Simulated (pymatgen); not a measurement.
# Zn₂SbN₃ seen with X-rays and with neutrons

Zn₂SbN₃ in the orthorhombic space group Cmc2₁, a = 9.997 Å, b = 5.754 Å and c = 5.406 Å (computed by DFT). The two patterns below are simulations from the same structure, for Cu Kα radiation (1.5418 Å) and neutrons of 1.225 Å (without magnetic scattering). The axis Q = 4π sin θ/λ doesn’t depend on the wavelength, so lines of the same planes stand at the same place.

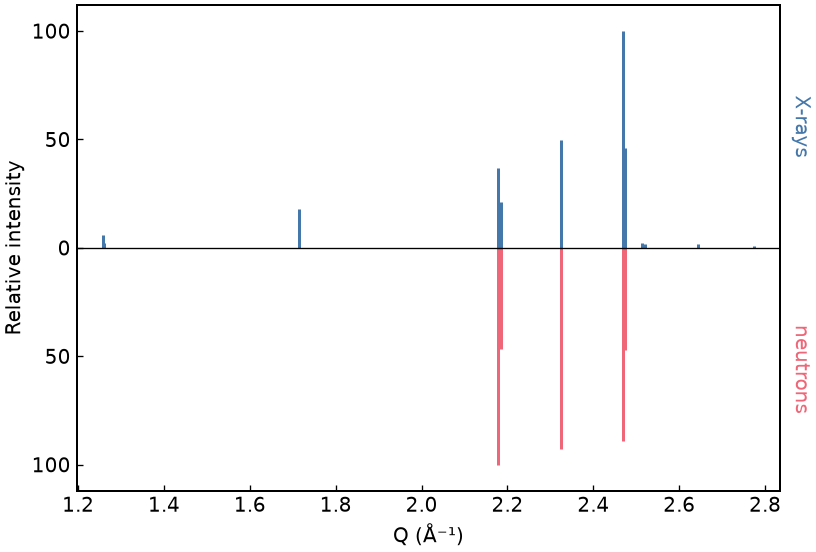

In the range that both cover, (311) (d = 2.544 Å) is the strongest line with X-rays and (310) (d = 2.884 Å) with neutrons. (310) goes from 37 % with X-rays to 100 % with neutrons. X-rays scatter from electrons, so Sb with 51 of them outweighs N with 7, and the atoms' scattering falls off towards high Q. Neutrons scatter from nuclei, without such a fall-off, and with scattering lengths that have nothing to do with the number of electrons: 5.6 fm for Sb, 5.7 fm for Zn and 9.4 fm for N. The X-ray pattern was computed with B factors of 0.9 to 1.5 Å², the neutron pattern with the atoms at rest. Both patterns are scaled to their strongest line in the range shown; lines under about 1 % are missing. The run says nothing on whether this crystal structure is the stable one.

Measured cost of the runs behind these results (pymatgen, Zn2SbN3), all on 1 thread of Arm Neoverse V2, shared host:

| run | wall time |
| --- | --- |
| X-ray powder pattern | 1.2 s |
| neutron powder pattern | 1.2 s |
